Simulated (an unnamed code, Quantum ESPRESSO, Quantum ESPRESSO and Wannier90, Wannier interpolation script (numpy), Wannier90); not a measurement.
# Berry curvature and Hall response of Ni

Aim: the intrinsic anomalous Hall and Nernst conductivities of Ni, and how far they are converged.

Main program and level: Quantum ESPRESSO and Wannier90; PBE, plane waves, spinors with spin–orbit coupling; Wannier interpolation.

**What experiment says.** Anomalous Hall conductivity: -646 S/cm (counted along the magnetisation); bulk nickel, as quoted in X. Wang, D. Vanderbilt, J. R. Yates and I. Souza, arXiv:0708.0858 (2007), Table II.

## (1) The structure

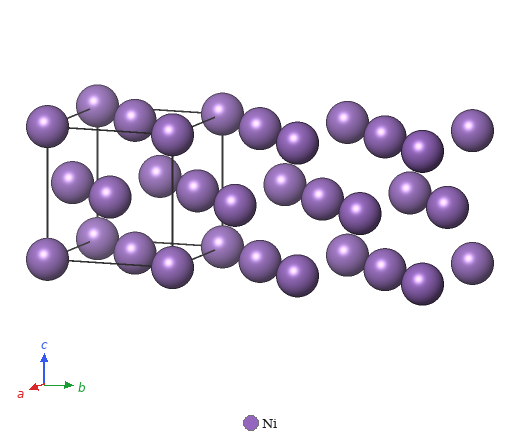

The cell as given, slightly off an axis (nickel purple). 1×3×1 cells are drawn. This picture shows the conventional cell, with its axes. Some periodic images of atoms are drawn too.

The cell is taken from the Crystallography Open Database. 

## (2) SCF on spinors

Anomalous and spin Hall currents need spin–orbit coupling here, so the states are spinors from the start. The run fixes the density and the energy scale for the windows of the Wannier step. With the coupling on, the direction of the moments lowers the symmetry and decides which components may be finite.

Starting order: parallel moments, majority spin along (0.00, 0.00, 1.00).

File scf.in:

```
&control
  calculation = 'scf', prefix = 'w', outdir = './tmp', pseudo_dir = './pseudo'
/
&system
  ibrav = 0, nat = 1, ntyp = 1
  ecutwfc = 83
  occupations = 'smearing', smearing = 'fd', degauss = 0.003675
  nbnd = 29
  noncolin = .true., lspinorb = .true.
  starting_magnetization(1) = 0.067, angle1(1) = 0.0000, angle2(1) = 0.0000
/
&electrons
  conv_thr = 1e-09, mixing_beta = 0.4, mixing_mode = 'plain', electron_maxstep = 100
/
CELL_PARAMETERS angstrom
 0.00000000 1.76193500 1.76193500
 1.76193500 0.00000000 1.76193500
 1.76193500 1.76193500 0.00000000
ATOMIC_SPECIES
 Ni 1.0 Ni.upf
ATOMIC_POSITIONS crystal
 Ni 0.00000000 0.00000000 0.00000000
K_POINTS automatic
 10 10 10 0 0 0
```

On the command line:

```bash
> OMP_NUM_THREADS=1 mpirun -n 16 pw.x -nk 8 -in scf.in > scf.out
```

What it wrote:

```text
[excerpt: banner, timings and solver notes left out]
Program PWSCF v.7.5 starts
     bravais-lattice index     =            0
     lattice parameter (alat)  =       4.7087  a.u.
     unit-cell volume          =      73.8238 (a.u.)^3
     number of atoms/cell      =            1
     number of atomic types    =            1
     number of electrons       =        18.00
     number of Kohn-Sham states=           29
     kinetic-energy cutoff     =      83.0000  Ry
     charge density cutoff     =     332.0000  Ry
     scf convergence threshold =      1.0E-09
     mixing beta               =       0.4000
     number of iterations used =            8  plain     mixing
     Exchange-correlation= PBE
                           (   1   4   3   4   0   0   0)
     Noncollinear calculation with spin-orbit
     celldm(1)=   4.708730  celldm(2)=   0.000000  celldm(3)=   0.000000
     celldm(4)=   0.000000  celldm(5)=   0.000000  celldm(6)=   0.000000
     crystal axes: (cart. coord. in units of alat)
               a(1) = (   0.000000   0.707107   0.707107 )
               a(2) = (   0.707107   0.000000   0.707107 )
               a(3) = (   0.707107   0.707107   0.000000 )
     reciprocal axes: (cart. coord. in units 2 pi/alat)
               b(1) = ( -0.707107  0.707107  0.707107 )
               b(2) = (  0.707107 -0.707107  0.707107 )
               b(3) = (  0.707107  0.707107 -0.707107 )
     PseudoPot. # 1 for Ni read from file:
     ./pseudo/Ni.upf
     Pseudo is Norm-conserving + core correction, Zval = 18.0
     Generated using ONCVPSP code by D. R. Hamann
     atomic species   valence    mass     pseudopotential
     Ni               18.00     1.00000     Ni( 1.00)
     16 Sym. Ops., with inversion, found
   Cartesian axes
     site n.     atom                  positions (alat units)
         1        Ni     tau(   1) = (   0.0000000   0.0000000   0.0000000  )
     number of k points=   102  Fermi-Dirac smearing, width (Ry)=  0.0037
     Number of k-points >= 100: set verbosity='high' to print them.
     Dense  grid:     7631 G-vectors     FFT dimensions: (  27,  27,  27)
     Estimated max dynamical RAM per process >      18.71 MB
     Estimated total dynamical RAM >     247.22 MB
     Generating pointlists ...
     new r_m :   0.4125 (alat units)  1.9424 (a.u.) for type    1
     Initial potential from superposition of free atoms
     starting charge      17.9998, renormalised to      18.0000
 ==============================================================================
[... cut ...]
     iteration #  8     ecut=    83.00 Ry     beta= 0.40
     total energy              =    -335.53391388 Ry
     estimated scf accuracy    <       0.00000005 Ry
     total magnetization       =     0.00    -0.00     0.72 Bohr mag/cell
     absolute magnetization    =     0.82 Bohr mag/cell
     iteration #  9     ecut=    83.00 Ry     beta= 0.40
     total energy              =    -335.53391388 Ry
     estimated scf accuracy    <       0.00000001 Ry
     total magnetization       =    -0.00     0.00     0.72 Bohr mag/cell
     absolute magnetization    =     0.82 Bohr mag/cell
     iteration # 10     ecut=    83.00 Ry     beta= 0.40
 ==============================================================================
     atom number    1 relative position :    0.0000   0.0000   0.0000
     charge :    16.704353  (integrated on a sphere of radius 0.412)
     magnetization :         -0.000000   -0.000000    0.763814
     magnetization/charge:   -0.000000   -0.000000    0.045725
     polar coord.: r, theta, phi [deg] :     0.763814    0.000000  360.000000
 ==============================================================================
     End of self-consistent calculation
     Number of k-points >= 100: set verbosity='high' to print the bands.
     the Fermi energy is    18.5048 ev
!    total energy              =    -335.53391388 Ry
     estimated scf accuracy    <          3.6E-10 Ry
     smearing contrib. (-TS)   =      -0.00094965 Ry
     internal energy E=F+TS    =    -335.53296424 Ry
     The total energy is F=E-TS. E is the sum of the following terms:
     one-electron contribution =    -163.07372740 Ry
     hartree contribution      =      93.45520229 Ry
     xc contribution           =     -42.83859751 Ry
     ewald contribution        =    -223.07584162 Ry
     total magnetization       =    -0.00    -0.00     0.72 Bohr mag/cell
     absolute magnetization    =     0.82 Bohr mag/cell
     convergence has been achieved in  10 iterations
     XML data file, charge density, pseudopotentials, collected wavefunctions
     Called by init_run:
     Called by electrons:
     Called by c_bands:
     Called by *egterg:
     Called by h_psi:
                                        0.00s GPU  (     519 calls)
     General routines
     Parallel routines
=------------------------------------------------------------------------------=
   JOB DONE.
=------------------------------------------------------------------------------=
=------------------------------------------------------------------------------=
   JOB DONE.
=------------------------------------------------------------------------------=
```

Wall time 16 s (16 MPI ranks of Arm Neoverse N1, shared host).

This step gave:

- Fermi energy: 18.50 eV
- magnetization: 0, 0, 0.72 μB
- absolute magnetization: 0.82 μB

Spin moment in the sphere by atom:

```tsv
atom	x (μB)	y (μB)	z (μB)	size
Ni1	0.000	0.000	0.764	0.764
```

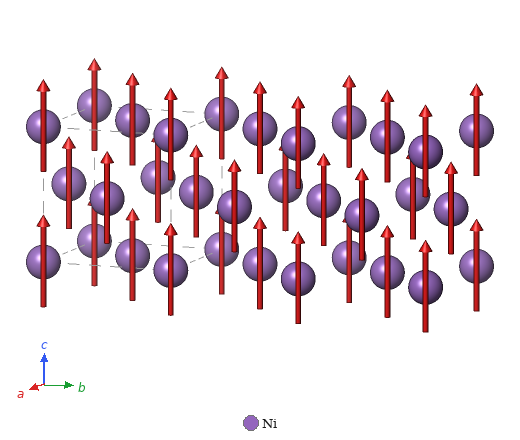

Spin moment in the sphere as arrows, the longest 0.764 μB. 1×3×1 conventional cells are drawn. Some periodic images of atoms are drawn too.

The run ends ferromagnetic, in the typed pattern.

## (3) States along a path

A path that lies mostly off the mesh serves as the test of the interpolation.

File bands.in:

```
&control
  calculation = 'bands', prefix = 'w', outdir = './tmp', pseudo_dir = './pseudo', verbosity = 'low'
/
&system
  ibrav = 0, nat = 1, ntyp = 1
  ecutwfc = 83
  occupations = 'smearing', smearing = 'fd', degauss = 0.003675
  nbnd = 29
  noncolin = .true., lspinorb = .true.
  starting_magnetization(1) = 0.067, angle1(1) = 0.0000, angle2(1) = 0.0000
/
&electrons
  conv_thr = 1e-09, mixing_beta = 0.4, mixing_mode = 'plain', electron_maxstep = 100, diago_full_acc = .true.
/
CELL_PARAMETERS angstrom
 0.00000000 1.76193500 1.76193500
 1.76193500 0.00000000 1.76193500
 1.76193500 1.76193500 0.00000000
ATOMIC_SPECIES
 Ni 1.0 Ni.upf
ATOMIC_POSITIONS crystal
 Ni 0.00000000 0.00000000 0.00000000
K_POINTS crystal_b
6
 0.00000000 0.00000000 0.00000000 10
 0.50000000 0.00000000 0.50000000 10
 0.62500000 0.25000000 0.62500000 10
 0.37500000 0.37500000 0.75000000 10
 0.00000000 0.00000000 0.00000000 10
 0.50000000 0.50000000 0.50000000 10
```

On the command line:

```bash
> OMP_NUM_THREADS=1 mpirun -n 16 pw.x -nk 8 -in bands.in > bands.out
```

What it wrote:

```text
[excerpt: banner, timings and solver notes left out]
[banner, memory and clock lines left out]
     bravais-lattice index     =            0
     lattice parameter (alat)  =       4.7087  a.u.
     unit-cell volume          =      73.8238 (a.u.)^3
     number of atoms/cell      =            1
     number of atomic types    =            1
     number of electrons       =        18.00
     number of Kohn-Sham states=           29
     kinetic-energy cutoff     =      83.0000  Ry
     charge density cutoff     =     332.0000  Ry
     Exchange-correlation= PBE
[...]
17.7466  17.7676  18.6221  18.6690  24.6290  25.0594  40.4321  40.5918
    42.8521  42.8956  43.0873  43.1288  45.7129
          k = 0.3536 0.3536 0.3536 (   960 PWs)   bands (ev):
   -85.2010 -84.3782 -46.8661 -46.5862 -44.8941 -44.5088 -44.2373 -43.9845
    13.5475  14.0639  15.9088  16.0053  16.6770  16.7687  17.7387  17.7940
    18.0315  18.1105  18.6580  18.7053  24.0026  24.4929  40.3513  40.5126
    42.8305  42.8716  43.0791  43.1180  45.5357
     XML data file, pseudopotentials, collected wavefunctions
                                        0.00s GPU  (     329 calls)
                                        0.00s GPU  (     329 calls)
```

The job ended after 6.6 s (16 MPI ranks).

## (4) Non-self-consistent run

This interface needs every point of a uniform mesh, without symmetry, and many empty states for the outer window.

File nscf.in:

```
&control
  calculation = 'nscf', prefix = 'w', outdir = './tmp', pseudo_dir = './pseudo', verbosity = 'low'
/
&system
  ibrav = 0, nat = 1, ntyp = 1
  ecutwfc = 83
  occupations = 'smearing', smearing = 'fd', degauss = 0.003675
  nbnd = 46
  noncolin = .true., lspinorb = .true.
  starting_magnetization(1) = 0.067, angle1(1) = 0.0000, angle2(1) = 0.0000
  nosym = .true., noinv = .true.
/
&electrons
  conv_thr = 1e-09, mixing_beta = 0.4, mixing_mode = 'plain', electron_maxstep = 100, diago_full_acc = .true.
/
CELL_PARAMETERS angstrom
 0.00000000 1.76193500 1.76193500
 1.76193500 0.00000000 1.76193500
 1.76193500 1.76193500 0.00000000
ATOMIC_SPECIES
 Ni 1.0 Ni.upf
ATOMIC_POSITIONS crystal
 Ni 0.00000000 0.00000000 0.00000000
K_POINTS crystal
343
 0.0000000000 0.0000000000 0.0000000000 0.00291545
 0.0000000000 0.0000000000 0.1428571429 0.00291545
 0.0000000000 0.0000000000 0.2857142857 0.00291545
 ... (the rest of the uniform mesh)
```

On the command line:

```bash
> OMP_NUM_THREADS=1 mpirun -n 16 pw.x -nk 8 -in nscf.in > nscf.out
```

What it wrote:

```text
[excerpt: banner, timings and solver notes left out]
[banner, memory and clock lines left out]
     bravais-lattice index     =            0
     lattice parameter (alat)  =       4.7087  a.u.
     unit-cell volume          =      73.8238 (a.u.)^3
     number of atoms/cell      =            1
     number of atomic types    =            1
     number of electrons       =        18.00
     number of Kohn-Sham states=           46
     kinetic-energy cutoff     =      83.0000  Ry
     charge density cutoff     =     332.0000  Ry
[...]
new r_m :   0.4125 (alat units)  1.9424 (a.u.) for type    1
     The potential is recalculated from file :
     ./tmp/w.save/charge-density
     Starting wfcs are   20 randomized atomic wfcs +   26 random wfcs
     Band Structure Calculation
     End of band structure calculation
     Number of k-points >= 100: set verbosity='high' to print the bands.
     the Fermi energy is    18.5343 ev
     (compare with:    18.5048 eV, computed in scf)
     XML data file, pseudopotentials, collected wavefunctions
                                        0.00s GPU  (    1127 calls)
                                        0.00s GPU  (    1127 calls)
```

The job ended after 47 s (16 MPI ranks; 12 min of CPU time).

## (5) The interface to Wannier90

Overlaps between neighbouring points give spreads and the position operator; the spin matrices serve the spin current.

File pw2wan.in:

```
&inputpp
  outdir = './tmp', prefix = 'w', seedname = 'w'
  write_mmn = .true., write_amn = .true., write_spn = .true., spn_formatted = .true., write_uHu = .true.
/
```

On the command line:

```bash
> OMP_NUM_THREADS=1 mpirun -n 16 pw2wannier90.x -in pw2wan.in > pw2wannier90.out
```

What it wrote:

```text
[excerpt: banner, timings and solver notes left out]
[banner, memory and clock lines left out]
     Reading nscf_save data
     ./tmp/w.save/
     IMPORTANT: XC functional enforced from input :
     Exchange-correlation= PBE
                           (   1   4   3   4   0   0   0)
     Any further DFT definition will be discarded
     Please, verify this is what you really want
     Reading collected, re-writing distributed wavefunctions
      Spin CASE ( non-collinear )
  Wannier mode is: standalone
  -----------------
  *** Reading nnkp
  -----------------
[...]
0.000000    0.000000    0.000000  0  1  1    1.000000
    0.000000    0.000000    0.000000  1  1  1    1.000000
[... cut ...]
  MMN calculated
  ------------------
  *** Compute  Spin
  ------------------
  Number of local k points =      343
     341     342     343
  SPIN calculated
  ----------------
  *** Compute Orb
  ----------------
  *** Compute  uHu
  Number of local k points =      343
     341     342     343
  uHu calculated
  *** SHC terms are not computed
  ----------------
  *** Write bands
  ----------------
  *** Plot info is not printed
  *** Parity info is not printed
  ------------
  *** Stop pp
  ------------
     Internal routines:
     Internal routines:
```

It took 58 s on 16 MPI ranks.

## (6) Subspace and localisation

Wannier90 first disentangles the subspace, then fixes the gauge.

File w.win:

```
num_wann = 18
num_bands = 38
exclude_bands = 1-8
dis_win_max = 59.91
dis_froz_max = 21.5
dis_num_iter = 200
dis_conv_tol = 1e-7
dis_mix_ratio = 0.8
num_iter = 200
conv_tol = 1e-6
conv_window = 4
num_print_cycles = 50
guiding_centres = true
spinors = true
spn_formatted = true
write_u_matrices = true
begin projections
f=0.000000,0.000000,0.000000:s;p;d
end projections
begin unit_cell_cart
ang
 0.00000000 1.76193500 1.76193500
 1.76193500 0.00000000 1.76193500
 1.76193500 1.76193500 0.00000000
end unit_cell_cart
begin atoms_frac
Ni 0.00000000 0.00000000 0.00000000
end atoms_frac
mp_grid = 7 7 7
begin kpoints
 0.0000000000 0.0000000000 0.0000000000
 0.0000000000 0.0000000000 0.1428571429
 0.0000000000 0.0000000000 0.2857142857
 ... (the rest of the uniform mesh)
end kpoints
```

On the command line:

```bash
> OMP_NUM_THREADS=1 mpirun -n 16 wannier90.x w > wannier90.out
```

What it wrote:

```text
[excerpt: banners, tables of k-points and intermediate centres left out]
                                    SYSTEM
                                    ------
                              Lattice Vectors (Ang)
                    a_1     0.000000   1.761935   1.761935
                    a_2     1.761935   0.000000   1.761935
                    a_3     1.761935   1.761935   0.000000
                   Unit Cell Volume:      10.93955  (Ang^3)
                        Reciprocal-Space Vectors (Ang^-1)
                    b_1    -1.783035   1.783035   1.783035
                    b_2     1.783035  -1.783035   1.783035
                    b_3     1.783035   1.783035  -1.783035
 *----------------------------------------------------------------------------*
 |   Site       Fractional Coordinate          Cartesian Coordinate (Ang)     |
 +----------------------------------------------------------------------------+
 | ni   1   0.00000   0.00000   0.00000   |    0.00000   0.00000   0.00000    |
 *----------------------------------------------------------------------------*
                                ------------
                                K-POINT GRID
                                ------------
             Grid size =  7 x  7 x  7      Total points =  343
 *---------------------------------- MAIN ------------------------------------*
 |  Number of Wannier Functions               :                18             |
 |  Number of Objective Wannier Functions     :                18             |
 |  Number of input Bloch states              :                38             |
 |  Output verbosity (1=low, 5=high)          :                 1             |
[... cut ...]
[... further iterations ...]
             <<<      Delta < 1.000E-07  over  3 iterations     >>>
             <<< Disentanglement convergence criteria satisfied >>>
        Final Omega_I    10.50089957 (Ang^2)
 +----------------------------------------------------------------------------+
 Writing checkpoint file w.chk... done
 *------------------------------- WANNIERISE ---------------------------------*
[... further iterations ...]
 +--------------------------------------------------------------------+<-- CONV
 Initial State
      0     0.201E+02     0.0000000000       20.1290313409       1.50  <-- CONV
      1    -0.249E+01     0.3781027054       17.6377645943       1.52  <-- CONV
             <<<     Delta < 1.000E-06  over  4 iterations     >>>
             <<< Wannierisation convergence criteria satisfied >>>
 Final State
  WF centre and spread    1  (  0.000000,  0.000000, -0.000000 )     1.38257650
  WF centre and spread    2  ( -0.000000,  0.000000,  0.000000 )     1.39424812
  WF centre and spread    3  ( -0.000000,  0.000000,  0.000000 )     1.71429876
  WF centre and spread    4  ( -0.000000,  0.000000, -0.000000 )     1.72946472
  WF centre and spread    5  ( -0.000000,  0.000000,  0.000000 )     1.71428501
  WF centre and spread    6  (  0.000000, -0.000000, -0.000000 )     1.72949286
  WF centre and spread    7  (  0.000000, -0.000000, -0.000000 )     1.71428501
  WF centre and spread    8  (  0.000000, -0.000000,  0.000000 )     1.72949286
  WF centre and spread    9  ( -0.000000,  0.000000,  0.000000 )     0.39952425
  WF centre and spread   10  (  0.000000, -0.000000,  0.000000 )     0.40954575
  WF centre and spread   11  (  0.000000, -0.000000, -0.000000 )     0.39683812
  WF centre and spread   12  ( -0.000000, -0.000000,  0.000000 )     0.41009314
  WF centre and spread   13  ( -0.000000,  0.000000, -0.000000 )     0.39683812
  WF centre and spread   14  (  0.000000, -0.000000, -0.000000 )     0.41009314
  WF centre and spread   15  ( -0.000000,  0.000000,  0.000000 )     0.39952137
  WF centre and spread   16  ( -0.000000, -0.000000, -0.000000 )     0.40955062
  WF centre and spread   17  (  0.000000,  0.000000, -0.000000 )     0.39684437
  WF centre and spread   18  ( -0.000000, -0.000000, -0.000000 )     0.41009087
  Sum of centres and spreads (  0.000000, -0.000000, -0.000000 )    17.14708358
         Spreads (Ang^2)       Omega I      =    10.500899566
        ================       Omega D      =     0.000035176
                               Omega OD     =     6.646148842
    Final Spread (Ang^2)       Omega Total  =    17.147083584
 Writing checkpoint file w.chk... done
 *---------------------------------------------------------------------------*
 |                               PLOTTING                                    |
 *---------------------------------------------------------------------------*
 *===========================================================================*
 *===========================================================================*
 All done: wannier90 exiting
```

Read from the output:

```yaml
gauge_invariant_spread: 10.50 Å²
diagonal_spread: 3.52e-5 Å²
off_diagonal_spread: 6.646 Å²
total_spread: 17.15 Å²
```

[end of part 1 of 3]

[Logs and program files are shortened in this print: banners, set-up blocks, solver, clock and traceback lines can be left out without a mark of their own.]

[Logs are printed without paths, hosts, clocks, repeated set-up lines and the standing remarks that a program may print on its own settings, such as how far it seeks lower states.]

[Hosts, paths, dates, database ids (printed as entryN), source tags and the programs' standing remarks are cut or masked in the printed files.]

[Where a cell is said to come from a database of computed structures, the database is the Materials Project.]

[Lattice constants of own cells that a recipe calls measured were typed without a cited source.]
